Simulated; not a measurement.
# Run report: NaBBrF, single-point calculation

System: NaBBrF.
Method: RKS wB97M-V/def2-TZVPP.

The geometry comes from this level: PBE0-D4/def2-TZVP.

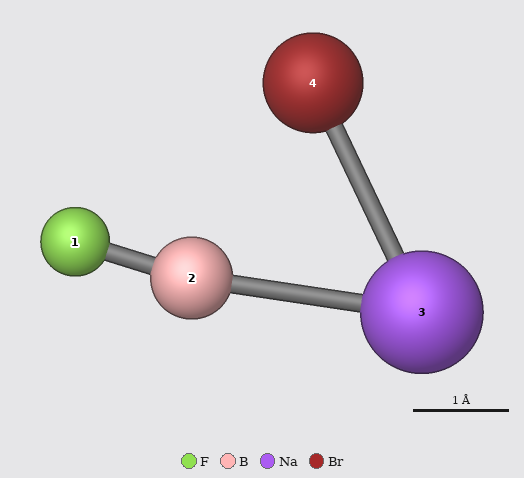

*The structure (ball-and-stick view, seen on its broad side; atoms are numbered from 1 in the order of the input). Sticks mark near contacts.*

Bond lengths as drawn: Br–Na 2.68 Å, B–F 1.28 Å and B–Na 2.45 Å.

### Summary

- outcome: converged
- total energy: −77853.8006 eV
- SCF solution under orbital rotations: stable
- hardware: 2 threads of Arm Neoverse V1, 95 GiB of memory available, shared host
- wall time: 11 s (CPU time 21 s)
- peak memory: 0.44 GiB

### Input file
```yaml
crystal:
  periodic: [false, false, false]
  atoms:
    - {symbol: F, position_ang: [0.045091, 1.540832, 1.022547]}
    - {symbol: B, position_ang: [0.281538, 0.324450, 0.684930]}
    - {symbol: Na, position_ang: [0.526443, -1.919195, -0.267921]}
    - {symbol: Br, position_ang: [-0.853070, 0.053913, -1.439557]}
basis:
  gaussian: {orbitals: def2-TZVPP}
hamiltonian: {xc: {name: wB97M-V}}
```

Launch command:
```bash
dft run in.yaml --threads 2 --pin off --events-out ev --progress --plain --max-ram 4352MiB
```

### What the program printed
```
Functional definition: wB97M-V
  name "wB97M-V"
  cite "Mardirossian & Head-Gordon, J. Chem. Phys. 144, 214110 (2016) doi:10.1063/1.4952647"
  cite "Becke, J. Chem. Phys. 107, 8554 (1997) doi:10.1063/1.475007"
  cite "Vydrov & Van Voorhis, J. Chem. Phys. 133, 244103 (2010) doi:10.1063/1.3521275"
  # Of w^i u^j: cxij and so on, Table III.
  parameter omega = 0.3/bohr
  parameter cx = 0.15
  parameter cx01 = 1.007
  parameter cx10 = 0.259
  parameter css00 = 0.443
  parameter css04 = -1.437
  parameter css10 = -4.535
  parameter css20 = -3.390
  parameter css43 = 4.278
  parameter cos00 = 1.000
  parameter cos10 = 1.358
  parameter cos20 = 2.924
  parameter cos21 = -8.812
  parameter cos60 = -1.390
  parameter cos61 = 9.142
  parameter b = 6.0
  parameter c = 0.01
  gx(w, u) = 1 - cx + cx01*u + cx10*w
  gss(w, u) = css00 + css04*u^4 + css10*w + css20*w^2 + css43*w^4*u^3
  gos(w, u) = cos00 + cos10*w + (cos20 + cos21*u)*w^2 + (cos60 + cos61*u)*w^6
  exchange = spin_sum(e_x_unif_sr(omega)*gx(b97_w, b97_u_x)) + cx*exact_x_sr(omega) + exact_x_lr(omega)
  correlation = spin_sum(e_c_pw_mod_same_spin*gss(b97_w, b97_u_same))
      + integral(e_c_pw_mod_opposite_spin*gos(b97_w_opposite, b97_u_opposite)) + vv10(b, c)
1010 factors; their error is unknown
247 factors; integrals over basis functions are off by at most 2.7e-5 eV
mean field evaluation 1: about -77851.8995 eV, gradient 2.9e1 eV
mean field evaluation 2: about -77852.1847 eV, gradient 3.3e1 eV
mean field evaluation 4: about -77853.5224 eV, gradient 1.2e0 eV
mean field evaluation 8: about -77853.8005 eV, gradient 4.5e-2 eV
mean field evaluation 16: about -77853.8005 eV, gradient 3.3e-5 eV
mean field -77853.80053223 eV, -2861.0743983579 hartree, gradient 3.3e-5 eV, S^2 0.000000; 0 other end points of the search recorded, 0 dependent functions left out
reference -77853.80060467 eV, -2861.0744010201 hartree; 30, 30 occupied and 112, 112 virtual orbitals, 1010 factors
Total energy: -77853.80060467 eV, -2861.0744010201 hartree
```
